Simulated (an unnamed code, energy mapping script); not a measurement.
## Spin model of EuZn2Sb2 from collinear orders

Aim: the exchange couplings of EuZn2Sb2 from the energies of a few collinear orders, and the ordering temperature that they give.

Calculated with the unnamed code; LDA; plane waves, collinear spin, no spin–orbit coupling.

In doubt: warnings of the run leave room for a lower electronic state (step 3), so energies may not be the lowest and differences between runs may mislead.

## Step 1: Starting point

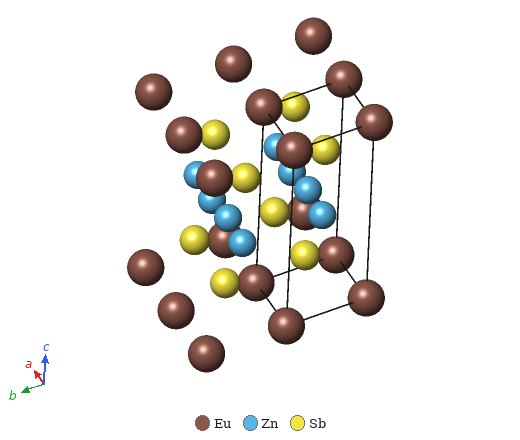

The cell as given, from a free direction (europium brown, zinc blue, antimony yellow). 2×2×1 cells are drawn. Some periodic images of atoms are drawn too.

Structure file:

```cif
data_structure
_symmetry_space_group_name_H-M 'P 1'
_symmetry_Int_Tables_number 1
_cell_length_a 4.5109
_cell_length_b 4.5109
_cell_length_c 7.5225
_cell_angle_alpha 90.000
_cell_angle_beta 90.000
_cell_angle_gamma 120.000
_cell_volume 132.56
loop_
_atom_site_label
_atom_site_type_symbol
_atom_site_fract_x
_atom_site_fract_y
_atom_site_fract_z
_atom_site_occupancy
Eu1 Eu 0.00000 0.00000 0.00000 1
Zn2 Zn 0.66667 0.33333 0.36150 1
Zn3 Zn 0.33333 0.66667 0.63850 1
Sb4 Sb 0.66667 0.33333 0.73257 1
Sb5 Sb 0.33333 0.66667 0.26743 1
```

The cell comes from a database of computed structures, and need not be the one that the compound takes in experiment.

A plain semilocal functional is the cheapest rung. It tends to spread open shells too far.

## Step 2: Order 1: parallel, cell A of 10 atoms

Each cell gets its own parallel run on the same mesh, so that most of the mesh error cancels in the differences.

The input, input.yaml:

```yaml
crystal:
  lattice:
    - [-4.510865259, 0.0, 0.0]
    - [-1.0e-09, 7.813047814, 0.0]
    - [2.25543263, -3.906523907, -7.52254615]
  atoms:
    - { symbol: Eu, position: [0.0, 0.0, 0.0], spin: 7.0 }
    - { symbol: Eu, position: [0.5, 0.5, 0.0], spin: 7.0 }
    - { symbol: Zn, position: [0.319248504, 0.985915171, 0.63849701] }
    - { symbol: Zn, position: [0.819248505, 0.485915172, 0.63849701] }
    - { symbol: Zn, position: [0.680751495, 0.014084828, 0.36150299] }
    - { symbol: Zn, position: [0.180751495, 0.514084828, 0.36150299] }
    - { symbol: Sb, position: [0.133712834, 0.800379501, 0.26742567] }
    - { symbol: Sb, position: [0.633712835, 0.300379502, 0.26742567] }
    - { symbol: Sb, position: [0.866287165, 0.199620498, 0.73257433] }
    - { symbol: Sb, position: [0.366287165, 0.699620498, 0.73257433] }
magnetization:
  spin_polarized: true
kpoints:
  mp_grid: { grid: [7, 5, 7] }
hamiltonian:
  xc: lda
scf:
  occupations: { method: fermi_dirac, width: 0.1 }
output:
  eigenvalues: true
```

Command:

```sh
dft run input.yaml --threads 4 --pin off --max-ram 8192MiB --backend cpu --events-out ev --progress --plain --runs-dir out
```

Numbers of over 12 decimals in the logs are rounded to 6 here.

What it wrote:

```text
Engine: dft, aarch64-unknown-linux-gnu
Pseudopotentials: kind: paw
Pseudopotential: Eu, paw, valence charge 17, recommended cutoff 420 eV (normal), Eu.paw
Pseudopotential: Zn, paw, valence charge 12, recommended cutoff 420 eV (normal), Zn.paw
Pseudopotential: Sb, paw, valence charge 15, recommended cutoff 420 eV (normal), Sb.paw
Functional definition: SPW92
  exchange = slater_x
  correlation = pw_c
Crystal: 10 atoms, lattice volume = 265.122 Å³
Basis set: ecut = 420 eV, 5163 PW (Γ)
Bands: 94, of which v1, the nominal top of the filled ones, is band 71 counted from 1 (70 counted from 0)
Symmetry: 8 space group operations
Space group: P-3m1 (ITA 164), of the structure as read, at distance tolerance 6.4e-5 Å
Magnetic group: BNS 164.85 (UNI 1315), of the structure as read, at distance tolerance 6.4e-5 Å
k-points: 72 of 245
Non-local potential: Eu, projectors of the file, l = 0: 3, l = 1: 2, l = 2: 2, l = 3: 3
Non-local potential: Zn, projectors of the file, l = 0: 2, l = 1: 2, l = 2: 3, l = 3: 1
Non-local potential: Sb, projectors of the file, l = 0: 2, l = 1: 2, l = 2: 2, l = 3: 2
PAW form: soft (Blöchl's): semilocal exchange-correlation on the pseudo side does not see the compensation charge
PAW frozen core: Eu, regenerated for the run's functional, and the local potential with it (the file was generated under x = pbe(κ = 0.804, μ = 0.219515), c = pbe(β = 0.066725))
PAW frozen core: Zn, regenerated for the run's functional, and the local potential with it (the file was generated under x = pbe(κ = 0.804, μ = 0.219515), c = pbe(β = 0.066725))
PAW frozen core: Sb, regenerated for the run's functional, and the local potential with it (the file was generated under x = pbe(κ = 0.804, μ = 0.219515), c = pbe(β = 0.066725))
PAW one-centre angular grid: Eu, 590 points (default); XC on 64 Gauss nodes
PAW one-centre angular grid: Zn, 590 points (default); XC on 64 Gauss nodes
PAW one-centre angular grid: Sb, 590 points (default); XC on 64 Gauss nodes
Initial density: superposition of atomic densities (chi_scale 0.1, normalization cell)
Starting moments: Σ|m| = 14 μB on 2 of 10 sites
Initial wavefunctions: pseudopotential atomic-orbital guess
Functional: x = slater, c = lda
SCF iter   1: F=—  HF=-55463.664827 eV  |F-HF|=—  |Δ(HF+E_count)|=         —  Δρ=3.29e-2 (↑3.29e-2 ↓1.92e-2)  dr2=6.97e0  dr2_m=9.04e-1  M=13.755 μB ∫|m|=14.089 μB  β_m=0.30  ethr=3.10e-3  ⟨swp⟩=6.4  Hψ=57862  notcnv=0
Mixer restart at iter 1: flushing history
preconditioner: auto → Kerker (q_TF=auto, 2.459 Å⁻¹)  [metal: Δε(μ)=0.009 eV  Ē_g=9.613 eV  σ=0.100 eV  W_gap=0.02  n_scr=66 (ndim 8)  ℏωp=22.6 eV  f_vac=0.016  D(μ)=7.43/eV (n_scr^D=50)]
spin=Collinear: Kerker preconditioning applied to the charge; magnetization (m = ρ↑ − ρ↓) channel mixes plain (no charge-response kernel on spin).
SCF iter   2: F=—  HF=-55463.535635 eV  |F-HF|=—  |Δ(HF+E_count)|=   1.29e-1  Δρ=1.97e-2 (↑1.97e-2 ↓1.22e-2)  dr2=3.04e0  dr2_m=3.55e-1  M=13.716 μB ∫|m|=14.024 μB  β_m=0.44  ethr=3.10e-3  ⟨swp⟩=3.0  Hψ=25548  notcnv=0  defer=752
SCF iter   3: F=—  HF=-55463.821803 eV  |F-HF|=—  |Δ(HF+E_count)|=   2.86e-1  Δρ=1.12e-2 (↑1.12e-2 ↓5.97e-3)  dr2=1.25e0  dr2_m=8.38e-2  M=13.741 μB ∫|m|=14.056 μB  β_m=0.53  ethr=2.14e-3  ⟨swp⟩=3.0  Hψ=19743  notcnv=0  defer=744
SCF iter   4: F=—  HF=-55464.142779 eV  |F-HF|=—  |Δ(HF+E_count)|=   3.21e-1  Δρ=4.66e-3 (↑4.66e-3 ↓2.64e-3)  dr2=2.39e-1  dr2_m=7.35e-3  M=13.807 μB ∫|m|=14.128 μB  β_m=0.63  ethr=8.77e-4  ⟨swp⟩=3.5  Hψ=28219  notcnv=0  defer=873
SCF iter   5: F=—  HF=-55464.211890 eV  |F-HF|=—  |Δ(HF+E_count)|=   6.91e-2  Δρ=1.76e-3 (↑1.69e-3 ↓1.76e-3)  dr2=7.04e-2  dr2_m=2.01e-3  M=13.835 μB ∫|m|=14.144 μB  β_m=0.77  ethr=1.68e-4  ⟨swp⟩=3.3  Hψ=27853  notcnv=0  defer=976
SCF iter   6: F=—  HF=-55464.188902 eV  |F-HF|=—  |Δ(HF+E_count)|=   2.30e-2  Δρ=6.43e-4 (↑5.95e-4 ↓6.43e-4)  dr2=1.30e-2  dr2_m=1.49e-4  M=13.849 μB ∫|m|=14.149 μB  β_m=0.88  ethr=4.96e-5  ⟨swp⟩=2.7  Hψ=22484  notcnv=0  defer=989
SCF iter   7: F=—  HF=-55464.187209 eV  |F-HF|=—  |Δ(HF+E_count)|=   1.69e-3  Δρ=8.42e-4 (↑8.42e-4 ↓3.72e-4)  dr2=3.23e-3  dr2_m=3.13e-4  M=13.839 μB ∫|m|=14.131 μB  β_m=0.94  ethr=9.17e-6  ⟨swp⟩=2.7  Hψ=26386  notcnv=0  defer=1011
SCF iter   8: F=—  HF=-55464.188914 eV  |F-HF|=—  |Δ(HF+E_count)|=   1.71e-3  Δρ=2.30e-4 (↑2.30e-4 ↓1.31e-4)  dr2=5.38e-4  dr2_m=2.06e-5  M=13.829 μB ∫|m|=14.119 μB  β_m=0.97  ethr=2.27e-6  ⟨swp⟩=2.0  Hψ=24732  notcnv=0  defer=1037
SCF iter   9: F=—  HF=-55464.189041 eV  |F-HF|=—  |Δ(HF+E_count)|=   1.27e-4  Δρ=1.06e-4 (↑1.06e-4 ↓7.92e-5)  dr2=1.50e-4  dr2_m=2.13e-6  M=13.827 μB ∫|m|=14.117 μB  β_m=0.98  ethr=3.79e-7  ⟨swp⟩=2.1  Hψ=23584  notcnv=0  defer=1049
SCF iter  10: F=—  HF=-55464.189034 eV  |F-HF|=—  |Δ(HF+E_count)|=   6.62e-6  Δρ=8.93e-5 (↑8.93e-5 ↓6.17e-5)  dr2=4.41e-5  dr2_m=2.35e-6  M=13.827 μB ∫|m|=14.117 μB  β_m=0.94  ethr=1.05e-7  ⟨swp⟩=2.0  Hψ=23919  notcnv=0  defer=1054
SCF iter  11: F=—  HF=-55464.189035 eV  |F-HF|=—  |Δ(HF+E_count)|=   8.22e-7  Δρ=1.55e-5 (↑1.55e-5 ↓1.40e-5)  dr2=4.93e-6  dr2_m=5.29e-8  M=13.827 μB ∫|m|=14.117 μB  β_m=0.89  ethr=3.10e-8  ⟨swp⟩=2.0  Hψ=23751  notcnv=0  defer=1050
SCF iter  12: F=—  HF=-55464.189034 eV  |F-HF|=—  |Δ(HF+E_count)|=   1.21e-6  Δρ=2.23e-5 (↑2.23e-5 ↓6.45e-6)  dr2=2.70e-6  dr2_m=2.47e-7  M=13.827 μB ∫|m|=14.117 μB  β_m=0.81  ethr=3.47e-9  ⟨swp⟩=2.0  Hψ=20741  notcnv=0  defer=1052
SCF iter  13: F=—  HF=-55464.189034 eV  |F-HF|=—  |Δ(HF+E_count)|=   5.51e-7  Δρ=6.32e-6 (↑6.32e-6 ↓2.37e-6)  dr2=4.01e-7  dr2_m=1.78e-8  M=13.827 μB ∫|m|=14.117 μB  β_m=0.87  ethr=1.90e-9  ⟨swp⟩=2.0  Hψ=23778  notcnv=0  defer=1052
SCF iter  14: F=—  HF=-55464.189034 eV  |F-HF|=—  |Δ(HF+E_count)|=   5.17e-8  Δρ=2.26e-6 (↑2.26e-6 ↓8.86e-7)  dr2=4.18e-8  dr2_m=2.61e-9  M=13.827 μB ∫|m|=14.117 μB  β_m=0.88  ethr=2.83e-10  ⟨swp⟩=2.0  Hψ=20632  notcnv=0  defer=1051
iter 15 met the thresholds in force, and the SCF goes on: an eigenvalue changes by 1.39 meV, over its tolerance of 0.50 meV (output.eigenvalues, Limitations)
SCF iter  15: F=-55464.189034 eV  HF=-55464.189034 eV  |F-HF|=9.67e-8  |Δ(HF+E_count)|=   8.41e-9  Δρ=5.58e-6 (↑5.58e-6 ↓5.55e-7)  dr2=9.34e-8  dr2_m=1.81e-8  M=13.827 μB ∫|m|=14.117 μB  β_m=0.85  ethr=2.94e-11  ⟨swp⟩=9.5  Hψ=58346  notcnv=0
SCF iter  16: F=-55464.189034 eV  HF=-55464.189034 eV  |F-HF|=1.17e-8  |Δ(HF+E_count)|=   8.52e-9  Δρ=1.98e-6 (↑1.98e-6 ↓2.38e-7)  dr2=1.27e-8  dr2_m=2.25e-9  M=13.827 μB ∫|m|=14.117 μB  ethr=2.94e-11  ⟨swp⟩=1.0  Hψ=28645  notcnv=0
SCF 1 converged in 16 iterations: F = -55464.189034 eV  dr2 = 1.27e-8
  greatest PAW one-centre occupation: 1.000 electrons in one spin orbital (limit 2), on the Eu atom at site 1 (counted from 0), in its partial waves of l = 0
SCF converged after 16 iterations
an eigenvalue changed by more than its tolerance at an iteration that met the thresholds in force, so the SCF went on 1 time: the last check found none over its tolerance
Magnetization: 13.8272 μB (77.9136 up, 64.0864 down)
Absolute magnetization: 14.1246 μB (∫|ρ↑−ρ↓|, with the PAW one-centre terms)
Spin contamination: 0.0744 ħ² per cell (⟨S²⟩ above its minimum at these occupations)
Per-site moments (μB) at R_I (Å): [(6.800654, 1.357474), (6.800654, 1.357474), (-0.00239261, 1.113252), (-0.00239261, 1.113252), (-0.00239261, 1.113252), (-0.00239261, 1.113252), (-0.019003, 1.113252), (-0.019003, 1.113252), (-0.019003, 1.113252), (-0.019003, 1.113252)]
Free energy (F): -55464.189034 eV
Harris-Foulkes:  -55464.189034 eV  (|F-HF|=1.17e-8)
Internal energy: -55464.055216 eV  (E = F + TS)
E sigma→0 (E₀):  -55464.122125 eV
Entropy (-TS):   -0.133818 eV (-13.382 meV/atom)
Fermi energy:    9.578040 eV
--- Per-component energies (eV) ---
  E_band       = -642.179241
  E_kinetic    = 2066.259724
  E_local      = -17747.720709  (includes V_loc(G=0)·N_el)
  E_nonlocal   = 4890.332695
  E_hartree    = 7595.442453
  E_xc         = -1445.360392
  E_vxc        = -1009.093761  (∫ρ·V_xc dr)
  E_paw        = -37111.357162  (= ΣΔE_a)
  E_vpaw       = -4032.847981  (= ΣTr[D̂ρ^β])
  E_aug_tail   = -0.001437  (compensation charges beyond the density's cutoff)
  E_ewald      = -13722.384024
  E_core_change = 10.733636  (= ΣΔE_core)
  E_smearing   = -0.133818  (= −TS)
  E_closure    = 0.000000  (closes the sum)
  Σ components = -55464.189034   (vs F -55464.189034, Δ=0.00e0)
--- Band table (eV; the first three rows and the last of 144) ---
  k-point 0 ↑: bands = [... 67 lower, 9.1040, 9.1043, 9.1156, 9.1185, 9.1310, 9.1617, 9.1795, 9.2680, ... 19 higher]
  k-point 1 ↑: bands = [... 67 lower, 9.1044, 9.1048, 9.1155, 9.1183, 9.1238, 9.1414, 9.1617, 9.1882, ... 19 higher]
  k-point 2 ↑: bands = [... 67 lower, 9.1040, 9.1053, 9.1058, 9.1076, 9.1162, 9.1177, 9.1564, 9.1617, ... 19 higher]
  k-point 71 ↓: bands = [... 67 lower, 11.0164, 11.0287, 11.4217, 12.2887, 12.3494, 12.8001, 13.0936, 13.3509, ... 19 higher]
```

Run time: 1.9 min. Hardware: 4 threads of Arm Neoverse V1, shared host; peak memory 2.5 GiB.

The column dr2 measures how far the density is from self-consistency, as an energy; F and HF (Harris–Foulkes) agree once it is small.

Spin moment in the sphere by atom:

```tsv
atom	spin moment in the sphere (μB)
Eu1	6.80
Eu2	6.80
Zn3	0.00
Zn4	0.00
Zn5	0.00
Zn6	0.00
Sb7	-0.02
Sb8	-0.02
Sb9	-0.02
Sb10	-0.02
```

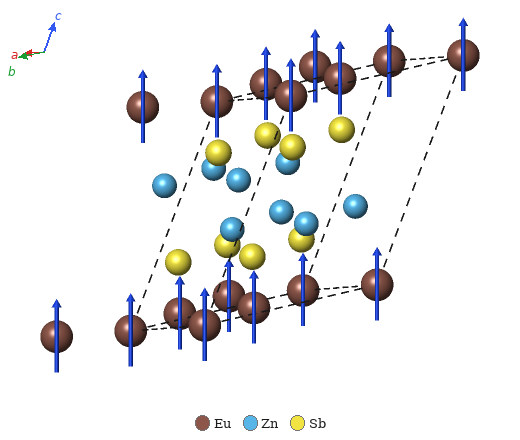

Spin moment in the sphere as arrows, the longest 6.80 μB. Up and down stand for the sign. Arrows give size and sign along the axis of quantisation, drawn up and down the page. 2×1×1 cells are drawn. Some periodic images of atoms are drawn too.

The run ends ferromagnetic.

## Step 3: Run 2 (compensated +−; cell A, 10 atoms)

This order reverses 4 of the 6 neighbours at 4.51 Å, counted for an average magnetic atom.

Edit input.yaml of step 2 so:

```diff
@@ -7,3 +7,3 @@
     - { symbol: Eu, position: [0.0, 0.0, 0.0], spin: 7.0 }
-    - { symbol: Eu, position: [0.5, 0.5, 0.0], spin: 7.0 }
+    - { symbol: Eu, position: [0.5, 0.5, 0.0], spin: -7.0 }
     - { symbol: Zn, position: [0.319248504, 0.985915171, 0.63849701] }
```

What it wrote:

```text
[...]
Crystal: 10 atoms, lattice volume = 265.122 Å³
Basis set: ecut = 420 eV, 5163 PW (Γ)
Bands: 94, of which v1, the nominal top of the filled ones, is band 71 counted from 1 (70 counted from 0)
Symmetry: 4 space group operations
[...]
k-points: 72 of 245
[...]
Starting moments: Σ|m| = 14 μB on 2 of 10 sites
Starting magnetic order: antiferromagnet; a translation exchanges its spin sublattices: spin-degenerate at every k-point
[...]
WARN: the translation (0.5, 0.5, 0) carries every atom to within crystal.symmetry.tolerance of an atom of its element with the starting moment reversed, but both spin channels are solved: site 4 translated lies 5.00e-10 (fractional; 3.91e-9 Å) from site 5 (counted from 0 in this solve's list of atoms, which can differ from the deck's where the deck declares a space group, asks for a supercell or sets defects), and on [...]
SCF iter   1: F=—  HF=-55463.613067 eV  |F-HF|=—  |Δ(HF+E_count)|=         —  Δρ=2.71e-2 (↑2.71e-2 ↓2.71e-2)  dr2=6.92e0  dr2_m=9.15e-1  M=-0.000 μB ∫|m|=13.847 μB  β_m=0.30  ethr=3.10e-3  ⟨swp⟩=6.3  Hψ=57743  notcnv=0  defer=3
[...]
SCF iter  16: F=-55464.171832 eV  HF=-55464.171832 eV  |F-HF|=8.03e-8  |Δ(HF+E_count)|=   3.52e-9  Δρ=4.97e-6 (↑8.24e-7 ↓4.97e-6)  dr2=8.19e-8  dr2_m=1.44e-8  M=0.000 μB ∫|m|=13.992 μB  ethr=1.46e-11  ⟨swp⟩=10.7  Hψ=59623  notcnv=0
SCF 1 converged in 16 iterations: F = -55464.171832 eV  dr2 = 8.19e-8
[...]
WARN: an SCF from ferromagnetic starting moments (-7.00, -7.00, 0.00, 0.00, 0.00, 0.00, 0.00, 0.00, 0.00, 0.00 Bohr magnetons, atom by atom) was not made, by what the run has read of turns of its moments that order reads lower: the deck asks for what bars it, or types moments that do (magnetization.spin_polarized, in the input reference, names some of the keys), or the run goes by scf.lower_state_search: light, the default, which as a rule tries one only behind a close that has lost an order of both signs, or on which an open d or half-filled 4f shell of a PAW file has lost a moment that was set nearer to Hund's than to what is left; [rest of the remark cut]
SCF converged after 16 iterations
Magnetization: 0.0001 μB (71.0000 up, 71.0000 down)
Absolute magnetization: 13.9962 μB (∫|ρ↑−ρ↓|, with the PAW one-centre terms)
[...]
Per-site moments (μB) at R_I (Å): [(6.793989, 1.357474), (-6.793920, 1.357474), (0.0019289, 1.113252), (-0.00192919, 1.113252), (0.0019289, 1.113252), (-0.00192919, 1.113252), (0.00694832, 1.113252), (-0.00694817, 1.113252), (0.00694832, 1.113252), (-0.00694817, 1.113252)]
Free energy (F): -55464.171832 eV
[...]
Internal energy: -55464.031364 eV  (E = F + TS)
E sigma→0 (E₀):  -55464.101598 eV
Entropy (-TS):   -0.140469 eV (-14.047 meV/atom)
Fermi energy:    9.587653 eV
[...]
--- Band table (eV; the first three rows and the last of 144) ---
  k-point 0 ↑: bands = [... 67 lower, 9.1832, 9.2086, 9.6435, 9.6653, 9.7837, 9.8093, 10.2857, 10.3074, ... 19 higher]
  k-point 1 ↑: bands = [... 67 lower, 9.1485, 9.1985, 9.3727, 9.5388, 9.5582, 9.7347, 10.5538, 10.6652, ... 19 higher]
  k-point 2 ↑: bands = [... 67 lower, 9.1301, 9.1810, 9.2180, 9.3577, 9.3729, 9.5179, 10.6988, 10.9776, ... 19 higher]
  k-point 71 ↓: bands = [... 67 lower, 9.1383, 9.1555, 9.1775, 9.1944, 9.6739, 9.9981, 10.4540, 10.8836, ... 19 higher]
```

Wall time 98 s (4 threads); peak memory 2.5 GiB.

Spin moment in the sphere by atom:

```tsv
atom	spin moment in the sphere (μB)
Eu1	6.79
Eu2	-6.79
Zn3	0.00
Zn4	0.00
Zn5	0.00
Zn6	0.00
Sb7	0.01
Sb8	-0.01
Sb9	0.01
Sb10	-0.01
```

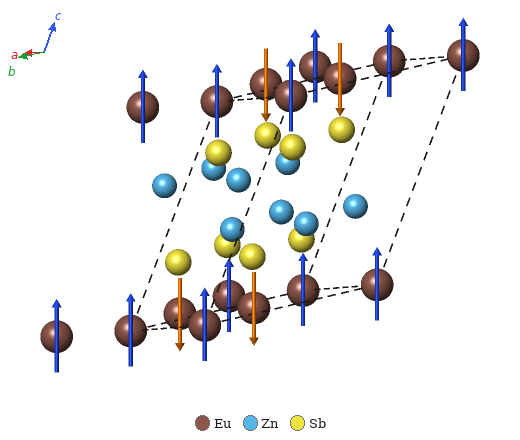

Spin moment in the sphere as arrows, the longest 6.79 μB. Up and down stand for the sign. Arrows give size and sign along the axis of quantisation, drawn up and down the page. The two directions have two colours. 2×1×1 cells are drawn. Some periodic images of atoms are drawn too.

The run ends antiferromagnetic, 10.26 meV a magnetic atom above the parallel order of its cell (energies taken at zero occupation width, not the printed F).

## Step 4: Run 3 (parallel; cell B, 15 atoms)

The parallel order again, as the reference for this cell.

The input, input.yaml:

```yaml
crystal:
  lattice:
    - [-4.510865259, 0.0, 0.0]
    - [2.25543263, -3.906523907, -7.52254615]
    - [1.0e-09, -7.813047814, 7.52254615]
  atoms:
    - { symbol: Eu, position: [0.333333333, 0.666666667, 0.666666667], spin: 7.0 }
    - { symbol: Eu, position: [0.666666667, 0.333333333, 0.333333333], spin: 7.0 }
    - { symbol: Eu, position: [0.0, 0.0, 0.0], spin: 7.0 }
    - { symbol: Zn, position: [0.657276781, 0.314553562, 0.676056552] }
    - { symbol: Zn, position: [0.990610114, 0.981220229, 0.342723219] }
    - { symbol: Zn, position: [0.323943447, 0.647886896, 0.009389886] }
    - { symbol: Zn, position: [0.009389886, 0.018779771, 0.657276781] }
    - { symbol: Zn, position: [0.342723219, 0.685446438, 0.323943448] }
    - { symbol: Zn, position: [0.676056553, 0.352113104, 0.990610114] }
    - { symbol: Sb, position: [0.533586334, 0.067172669, 0.799746999] }
    - { symbol: Sb, position: [0.866919667, 0.733839336, 0.466413666] }
    - { symbol: Sb, position: [0.200253001, 0.400506002, 0.133080332] }
    - { symbol: Sb, position: [0.133080333, 0.266160664, 0.533586334] }
    - { symbol: Sb, position: [0.466413666, 0.932827331, 0.200253001] }
    - { symbol: Sb, position: [0.799746999, 0.599493998, 0.866919668] }
magnetization:
  spin_polarized: true
kpoints:
  mp_grid: { grid: [7, 7, 3] }
hamiltonian:
  xc: lda
scf:
  occupations: { method: fermi_dirac, width: 0.1 }
output:
  eigenvalues: true
```

What it wrote:

```text
[...]
Crystal: 15 atoms, lattice volume = 397.682 Å³
Basis set: ecut = 420 eV, 7765 PW (Γ)
Bands: 141, of which v1, the nominal top of the filled ones, is band 107 counted from 1 (106 counted from 0)
Symmetry: 12 space group operations
[...]
k-points: 44 of 147
[...]
Starting moments: Σ|m| = 21 μB on 3 of 15 sites
[...]
k-point 0 ↑: bands = [... 103 lower, 9.1083, 9.1083, 9.1166, 9.1166, 9.1216, 9.1216, 9.1308, 9.1308, ... 30 higher]
  k-point 1 ↑: bands = [... 103 lower, 9.1080, 9.1112, 9.1134, 9.1251, 9.1418, 9.1510, 9.1568, 9.1655, ... 30 higher]
  k-point 2 ↑: bands = [... 103 lower, 9.1013, 9.1125, 9.1140, 9.1162, 9.1219, 9.1219, 9.1319, 9.1353, ... 30 higher]
  k-point 43 ↓: bands = [... 103 lower, 11.6372, 12.2938, 12.4003, 12.6663, 12.6951, 12.7990, 12.9304, 12.9783, ... 30 higher]
[key lines of the parts left out:]
SCF converged after 16 iterations
Magnetization: 20.7330 μB (116.8665 up, 96.1335 down)
Free energy (F): -83196.281114 eV
Fermi energy:    9.572556 eV
```

The job ended after 3 min (4 threads; peak memory 3.6 GiB; 11 min of CPU time).

The run ends ferromagnetic. For each magnetic atom its energy differs from the parallel run of the first cell by 1.24 meV, an error that one common reference would have brought in.

[end of part 1 of 2]

[Logs and program files are shortened in this print: banners, set-up blocks, solver, clock and traceback lines can be left out without a mark of their own.]

[Logs are printed without paths, hosts, clocks, repeated set-up lines and the standing remarks that a program may print on its own settings, such as how far it seeks lower states.]

[Hosts, paths, dates, database ids (printed as entryN), source tags and the programs' standing remarks are cut or masked in the printed files.]

[Where a cell is said to come from a database of computed structures, the database is the Materials Project.]
